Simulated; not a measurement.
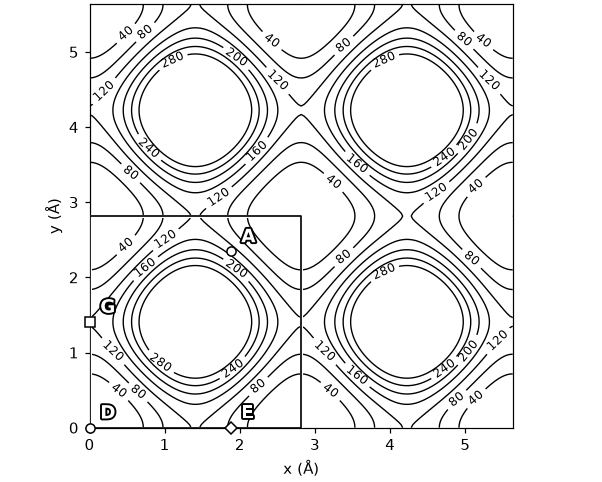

Cl on an Al(100) slab cut from the Fm-3m phase, its upper half relaxed before the scan (12 atoms of substrate and one adsorbate in a 2 × 2 cell). Cl is moved over the surface cell at a fixed height above a rigid substrate; the origin of the map has the adsorbate above Al9; the height is held at 2.20 Å. Places are given modulo a cell vector. The map is drawn in real space over the plane of the surface. The grid has 6 × 6 points; 10 points were computed and 26 follow by symmetry. Places are given in fractions of the 1 × 1 surface cell. Energies: meV, counted from the lowest grid point. The runs have no spin polarisation, so an open-shell adsorbate far from the surface lies too high. At a fixed height the lowest place need not be the adsorption site. Computed with an electronic-structure code, DFT PBE+D3(BJ), scalar-relativistic, plane waves, PAW. Settings: cutoff 420 eV, k-mesh 5×5×1, gaussian smearing 0.1 eV, no spin polarisation.

Drawn: contour lines labelled in meV (none above 280), the outline of one cell of the 2 × 2 shown, lettered points. Between grid points the surface is interpolated.

What kind of point is each of A, D, G: minimum, saddle, maximum or slope?

A: on a slope; D: minimum; G: saddle point. (In these two coordinates alone; a stationary point may lie a little off the grid point.)

Rank the lettered points by energy, lowest first.

D (0 meV), E (74 meV), G (121 meV), A (145 meV).

PAW datasets: the set soft_1.

Timing: the run behind this (13 atoms in its input) needed 3 min of wall time on one thread of Arm Neoverse V2. Launch command: `dft run input.yaml --threads 1 --pin off --max-ram 3072MiB --backend cpu --events-out ev --progress --plain --runs-dir out`. The host was shared with other jobs. The program was a development build.
